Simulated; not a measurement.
# CH₅F₂NSi₂: single points with varied inputs

How do the results and run time of CH₅F₂NSi₂ respond when the settings are drawn wide?

Computed with an electronic-structure code, Gaussian basis. Level: the settings change from run to run.

## 1. The relaxed structure

The geometry comes from an earlier relaxation with PBE0-D4 in a triple-zeta def2 set; it is a stationary point, not always the lowest conformer.

11 atoms, charge 0, spin multiplicity 1.

Atoms are counted from 1 here; the program's logs count them from 0.

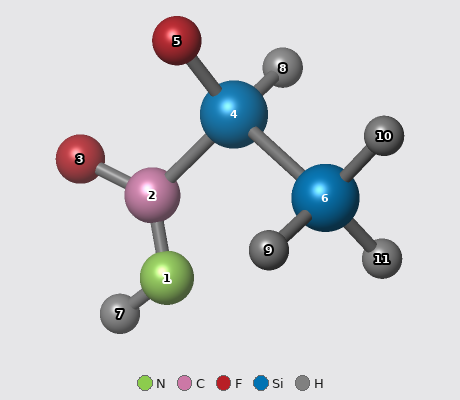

The geometry (nitrogen green, carbon pink, fluorine red, silicon blue, hydrogen grey); atoms are numbered from 1 in the order of the file.

## 2. HSE06/6-31G

Set apart from the defaults: charge -1, multiplicity 2, coordinates scaled by 0.92, density fitting with def2-universal-jkfit, D3(BJ) with three-body dispersion.

Contents of in.yaml:

```yaml
crystal:
  periodic: [false, false, false]
  atoms:
    - {symbol: N, position_ang: [0.523871, 0.856806, 1.532036]}
    - {symbol: C, position_ang: [-0.458918, 0.290823, 1.348086]}
    - {symbol: F, position_ang: [-1.391189, 0.285755, 2.173639]}
    - {symbol: Si, position_ang: [-0.684066, -0.653949, -0.100951]}
    - {symbol: F, position_ang: [-2.049025, -0.405553, -0.597911]}
    - {symbol: Si, position_ang: [0.810563, -0.028604, -1.515496]}
    - {symbol: H, position_ang: [0.550171, 1.292614, 2.364417]}
    - {symbol: H, position_ang: [-0.610546, -1.971006, 0.255753]}
    - {symbol: H, position_ang: [0.744851, 1.324504, -1.685189]}
    - {symbol: H, position_ang: [0.585401, -0.651570, -2.712956]}
    - {symbol: H, position_ang: [2.038963, -0.392351, -1.042567]}
basis:
  gaussian: {orbitals: 6-31G, fitting: {mean_field: def2-universal-jkfit}}
total_charge: -1
magnetization: {spin_polarized: true, initial_magnetization: 1}
hamiltonian: {xc: {name: HSE06}, dispersion: d3bjatm}
output: {forces: true}
```

Run with:

```console
> dft run in.yaml --threads 4 --pin off --events-out ev --progress --plain --max-ram 10444MiB
```

Output:

```text
Functional definition: HSE06
  name "HSE06"
  cite "Heyd, Scuseria & Ernzerhof, J. Chem. Phys. 118, 8207 (2003) doi:10.1063/1.1564060"
  cite "Krukau, Vydrov, Izmaylov & Scuseria, J. Chem. Phys. 125, 224106 (2006) doi:10.1063/1.2404663"
  cite "Heyd & Scuseria, J. Chem. Phys. 120, 7274 (2004) doi:10.1063/1.1668634"
  cite "Ernzerhof & Perdew, J. Chem. Phys. 109, 3313 (1998) doi:10.1063/1.476928"
  cite "Perdew, Burke & Ernzerhof, Phys. Rev. Lett. 77, 3865 (1996) doi:10.1103/PhysRevLett.77.3865"
  parent pbe
  parameter a = 0.25
  parameter omega = 0.11/bohr
  # The whole range is PBE's own exchange, as in plane waves. The composition of these papers is wPBEh.
  exchange = pbe_x - a*pbe_x_sr(omega) + a*exact_x_sr(omega)
  correlation = pbe_c
652 factors; integrals over basis functions are off by at most 5.6e-2 eV
652 factors; integrals over basis functions are off by at most 1.8e-7 eV
mean field evaluation 1: about -23767.0531 eV, gradient 3.4e1 eV
mean field evaluation 2: about -23754.1664 eV, gradient 6.2e1 eV
mean field evaluation 4: about -23771.8858 eV, gradient 4.2e0 eV
mean field evaluation 8: about -23771.9695 eV, gradient 1.4e-1 eV
mean field evaluation 16: about -23771.9698 eV, gradient 4.5e-5 eV
mean field -23771.96978874 eV, -873.6037765165 hartree, gradient 4.5e-5 eV, S^2 0.751917; 1 other end points of the search recorded, 0 dependent functions left out
the calculation of the forces begins
reference -23771.96983149 eV, -873.6037780872 hartree; 33, 32 occupied and 39, 40 virtual orbitals, 652 factors
Total energy: -23772.16814870 eV, -873.6110661102 hartree
Atom 0 at     0.523871     0.856806     1.532036 Å, force    13.669638     6.484350    -0.112069 eV/Å
Atom 1 at    -0.458918     0.290823     1.348086 Å, force    -5.457351    -6.413099    -8.170318 eV/Å
Atom 2 at    -1.391189     0.285755     2.173639 Å, force    -7.857893    -0.259617     7.482512 eV/Å
Atom 3 at    -0.684066    -0.653949    -0.100951 Å, force     8.926592    -1.105965     2.481746 eV/Å
Atom 4 at    -2.049025    -0.405553    -0.597911 Å, force   -12.311392     1.625008    -4.357828 eV/Å
Atom 5 at     0.810563    -0.028604    -1.515496 Å, force    -0.911159    -0.459914     1.153048 eV/Å
Atom 6 at     0.550171     1.292614     2.364417 Å, force     0.787316     2.784632     4.115032 eV/Å
Atom 7 at    -0.610546    -1.971006     0.255753 Å, force    -0.448746    -3.836016     0.444960 eV/Å
Atom 8 at     0.744851     1.324504    -1.685189 Å, force     0.154108     3.352413    -0.559713 eV/Å
Atom 9 at     0.585401    -0.651570    -2.712956 Å, force    -0.209030    -1.493013    -3.174930 eV/Å
Atom 10 at     2.038963    -0.392351    -1.042567 Å, force     3.657917    -0.678778     0.697561 eV/Å
Dipole moment:     0.094766     0.061945     0.257611 e Å
```

It took 1.9 s on 4 threads of Intel Xeon at 2.60GHz, shared host; peak memory 0.31 GiB.

Largest force 15.130 eV/Å, ⟨S²⟩ 0.752.

## 3. SPW92/def2-SVP

Options: atoms shaken by 0.08 Å, finite nuclei, high accuracy.

Contents of in.yaml:

```yaml
crystal:
  periodic: [false, false, false]
  atoms:
    - {symbol: N, position_ang: [0.462660, 0.958784, 1.683211]}
    - {symbol: C, position_ang: [-0.513926, 0.367014, 1.685414]}
    - {symbol: F, position_ang: [-1.544378, 0.545522, 2.399324]}
    - {symbol: Si, position_ang: [-0.716229, -0.685437, -0.042561]}
    - {symbol: F, position_ang: [-2.220661, -0.500992, -0.561658]}
    - {symbol: Si, position_ang: [0.768490, -0.042514, -1.552445]}
    - {symbol: H, position_ang: [0.615114, 1.511712, 2.630475]}
    - {symbol: H, position_ang: [-0.626307, -2.084996, 0.300276]}
    - {symbol: H, position_ang: [0.763547, 1.608538, -1.780679]}
    - {symbol: H, position_ang: [0.512742, -0.770866, -2.940189]}
    - {symbol: H, position_ang: [2.240431, -0.356965, -1.010327]}
basis:
  gaussian: {orbitals: def2-SVP, nuclear_model: gaussian}
hamiltonian: {xc: {name: SPW92}}
accuracy: high
```

The command is unchanged.

Output:

```text
Functional definition: SPW92
  name "SPW92"
  cite "Dirac, Proc. Camb. Phil. Soc. 26, 376 (1930) doi:10.1017/S0305004100016108"
  cite "Slater, Phys. Rev. 81, 385 (1951) doi:10.1103/PhysRev.81.385"
  cite "Perdew & Wang, Phys. Rev. B 45, 13244 (1992) doi:10.1103/PhysRevB.45.13244"
  exchange = slater_x
  correlation = pw_c
2591 factors; integrals over basis functions are off by at most 1.9e-8 eV
mean field evaluation 1: about -23657.2466 eV, gradient 6.3e1 eV
mean field evaluation 2: about -23613.0413 eV, gradient 1.4e2 eV
mean field evaluation 4: about -23664.8053 eV, gradient 1.7e1 eV
mean field evaluation 8: about -23665.3242 eV, gradient 3.3e-1 eV
mean field evaluation 16: about -23665.3245 eV, gradient 5.9e-5 eV
mean field -23665.32454837 eV, -869.6846362195 hartree, gradient 5.0e-8 eV, S^2 0.000000; 0 other end points of the search recorded, 0 dependent functions left out
reference -23665.32455214 eV, -869.6846363581 hartree; 32, 32 occupied and 85, 85 virtual orbitals, 2591 factors
Total energy: -23665.32455214 eV, -869.6846363581 hartree
```

Wall time 1.7 s (4 threads of Intel Xeon at 2.60GHz, shared host); peak memory 0.36 GiB.

## 4. PBE0-DH/cc-pVTZ-DK

Options: atoms shaken by 0.03 Å, the search for lower states set to full.

Contents of in.yaml:

```yaml
crystal:
  periodic: [false, false, false]
  atoms:
    - {symbol: N, position_ang: [0.568694, 0.937221, 1.635136]}
    - {symbol: C, position_ang: [-0.562451, 0.345433, 1.437623]}
    - {symbol: F, position_ang: [-1.506664, 0.340639, 2.388461]}
    - {symbol: Si, position_ang: [-0.709067, -0.749018, -0.091621]}
    - {symbol: F, position_ang: [-2.184562, -0.505128, -0.640983]}
    - {symbol: Si, position_ang: [0.906544, -0.040903, -1.674278]}
    - {symbol: H, position_ang: [0.577498, 1.386578, 2.600430]}
    - {symbol: H, position_ang: [-0.650733, -2.122554, 0.273070]}
    - {symbol: H, position_ang: [0.805502, 1.447070, -1.858405]}
    - {symbol: H, position_ang: [0.639236, -0.730612, -2.921981]}
    - {symbol: H, position_ang: [2.238057, -0.424318, -1.121949]}
basis:
  gaussian: {orbitals: cc-pVTZ-DK}
hamiltonian: {xc: {name: PBE0-DH}}
scf: {lower_state_search: full}
output: {forces: true}
```

Same command.

Output:

```text
Functional definition: PBE0-DH
  name "PBE0-DH"
  cite "Brémond & Adamo, J. Chem. Phys. 135, 024106 (2011) doi:10.1063/1.3604569"
  cite "Perdew, Burke & Ernzerhof, Phys. Rev. Lett. 77, 3865 (1996) doi:10.1103/PhysRevLett.77.3865"
  parameter a = 1/2
  parameter c = 1/8
  exchange = (1 - a)*pbe_x + a*exact_x
  correlation = (1 - c)*pbe_c + c*(mp2_os + mp2_ss)
1530 factors; integrals over basis functions are off by at most 1.0e-3 eV
mean field evaluation 1: about -23815.9226 eV, gradient 4.8e1 eV
mean field evaluation 2: about -23816.1035 eV, gradient 4.8e1 eV
mean field evaluation 4: about -23820.0537 eV, gradient 7.8e0 eV
mean field evaluation 8: about -23820.1855 eV, gradient 8.2e-1 eV
mean field evaluation 16: about -23820.1868 eV, gradient 3.7e-4 eV
mean field -23820.18683631 eV, -875.3757203320 hartree, gradient 3.1e-6 eV, S^2 0.000000; 0 other end points of the search recorded, 0 dependent functions left out
14 core orbitals not correlated: weight in the atoms' cores, before any rotation towards them, 1.000 or more for the frozen orbitals, at most 0.000 for the correlated occupied ones
reference -23820.18685882 eV, -875.3757211592 hartree; 18, 18 occupied and 226, 226 virtual orbitals, 1530 factors
second order -36.65628351 eV of doubles, -0.00000000 eV of singles
the calculation of the forces begins
Total energy: -23824.76889426 eV, -875.5441078558 hartree
Relativity: scalar
Atom 0 at     0.568694     0.937221     1.635136 Å, force    -2.283150    -0.385348     0.993273 eV/Å
Atom 1 at    -0.562451     0.345433     1.437623 Å, force     2.731643     0.913989     1.068197 eV/Å
Atom 2 at    -1.506664     0.340639     2.388461 Å, force    -0.075583    -0.005720    -0.339560 eV/Å
Atom 3 at    -0.709067    -0.749018    -0.091621 Å, force     0.112021     1.432688    -0.621093 eV/Å
Atom 4 at    -2.184562    -0.505128    -0.640983 Å, force    -0.479690     0.010908    -0.281108 eV/Å
Atom 5 at     0.906544    -0.040903    -1.674278 Å, force    -0.031069     0.469763     1.035236 eV/Å
Atom 6 at     0.577498     1.386578     2.600430 Å, force    -0.029369    -0.671765    -1.555432 eV/Å
Atom 7 at    -0.650733    -2.122554     0.273070 Å, force     0.173635    -1.146655     0.443929 eV/Å
Atom 8 at     0.805502     1.447070    -1.858405 Å, force     0.044468    -0.412875     0.022762 eV/Å
Atom 9 at     0.639236    -0.730612    -2.921981 Å, force    -0.040943    -0.278961    -0.576893 eV/Å
Atom 10 at     2.238057    -0.424318    -1.121949 Å, force    -0.121963     0.073975    -0.189310 eV/Å
Dipole moment:     0.202835    -0.096066     0.030530 e Å
```

It took 12 s on 4 threads of Intel Xeon at 2.60GHz, shared host; peak memory 0.88 GiB.

Largest force 3.072 eV/Å, dipole 1.09 D.

## 5. wPBEh/pcseg-2

Contents of in.yaml:

```yaml
crystal:
  periodic: [false, false, false]
  atoms:
    - {symbol: N, position_ang: [0.569425, 0.931311, 1.665257]}
    - {symbol: C, position_ang: [-0.498824, 0.316112, 1.465311]}
    - {symbol: F, position_ang: [-1.512162, 0.310603, 2.362651]}
    - {symbol: Si, position_ang: [-0.743551, -0.710815, -0.109729]}
    - {symbol: F, position_ang: [-2.227201, -0.440818, -0.649903]}
    - {symbol: Si, position_ang: [0.881047, -0.031092, -1.647279]}
    - {symbol: H, position_ang: [0.598012, 1.405015, 2.570018]}
    - {symbol: H, position_ang: [-0.663636, -2.142398, 0.277993]}
    - {symbol: H, position_ang: [0.809621, 1.439678, -1.831728]}
    - {symbol: H, position_ang: [0.636305, -0.708229, -2.948866]}
    - {symbol: H, position_ang: [2.216264, -0.426468, -1.133225]}
basis:
  gaussian: {orbitals: pcseg-2}
hamiltonian: {xc: {name: wPBEh}}
```

The command is unchanged.

Output:

```text
Functional definition: wPBEh
  name "wPBEh"
  cite "Heyd, Scuseria & Ernzerhof, J. Chem. Phys. 118, 8207 (2003) doi:10.1063/1.1564060"
  cite "Krukau, Vydrov, Izmaylov & Scuseria, J. Chem. Phys. 125, 224106 (2006) doi:10.1063/1.2404663"
  cite "Heyd & Scuseria, J. Chem. Phys. 120, 7274 (2004) doi:10.1063/1.1668634"
  cite "Ernzerhof & Perdew, J. Chem. Phys. 109, 3313 (1998) doi:10.1063/1.476928"
  cite "Perdew, Burke & Ernzerhof, Phys. Rev. Lett. 77, 3865 (1996) doi:10.1103/PhysRevLett.77.3865"
  parent pbe
  parameter a = 0.25
  parameter omega = 0.11/bohr
  exchange = wpbe_x - a*pbe_x_sr(omega) + a*exact_x_sr(omega)
  correlation = pbe_c
1472 factors; their error is unknown
100 factors; integrals over basis functions are off by at most 6.5e-7 eV
mean field evaluation 1: about -23782.8386 eV, gradient 6.0e1 eV
mean field evaluation 2: about -23769.9570 eV, gradient 9.5e1 eV
mean field evaluation 4: about -23789.2635 eV, gradient 6.9e0 eV
mean field evaluation 8: about -23789.3426 eV, gradient 1.4e-1 eV
mean field evaluation 16: about -23789.4049 eV, gradient 3.7e-4 eV
mean field -23789.40486313 eV, -874.2445036824 hartree, gradient 4.3e-5 eV, S^2 0.000000; 0 other end points of the search recorded, 0 dependent functions left out
reference -23789.40492256 eV, -874.2445058663 hartree; 32, 32 occupied and 226, 226 virtual orbitals, 1472 factors
Total energy: -23789.40492256 eV, -874.2445058663 hartree
```

Run time: 3.1 s. Hardware: 4 threads of Intel Xeon at 2.60GHz, shared host; peak memory 0.59 GiB.

## 6. SPW92/def2-mTZVP

Options: the search for lower states set to full.

Edit in.yaml of step 5 so:

```diff
@@ -15,3 +15,4 @@
 basis:
-  gaussian: {orbitals: pcseg-2}
-hamiltonian: {xc: {name: wPBEh}}
+  gaussian: {orbitals: def2-mTZVP}
+hamiltonian: {xc: {name: SPW92}}
+scf: {lower_state_search: full}
```

Launched as before.

Output:

```text
Functional definition: SPW92
  name "SPW92"
  cite "Dirac, Proc. Camb. Phil. Soc. 26, 376 (1930) doi:10.1017/S0305004100016108"
  cite "Slater, Phys. Rev. 81, 385 (1951) doi:10.1103/PhysRev.81.385"
  cite "Perdew & Wang, Phys. Rev. B 45, 13244 (1992) doi:10.1103/PhysRevB.45.13244"
  exchange = slater_x
  correlation = pw_c
1256 factors; their error is unknown
mean field evaluation 1: about -23672.5301 eV, gradient 7.0e1 eV
mean field evaluation 2: about -23624.2870 eV, gradient 1.4e2 eV
mean field evaluation 4: about -23681.0451 eV, gradient 1.9e1 eV
mean field evaluation 8: about -23681.6752 eV, gradient 1.4e-1 eV
mean field evaluation 16: about -23681.6575 eV, gradient 1.5e-4 eV
mean field -23681.65746737 eV, -870.2848599218 hartree, gradient 5.1e-5 eV, S^2 0.000000; 0 other end points of the search recorded, 0 dependent functions left out
reference -23681.65750958 eV, -870.2848614732 hartree; 32, 32 occupied and 103, 103 virtual orbitals, 1256 factors
Total energy: -23681.65750958 eV, -870.2848614732 hartree
```

Run time: 0.65 s. Hardware: 4 threads of Intel Xeon at 2.60GHz, shared host.

(Continued in part 2 of 2.)
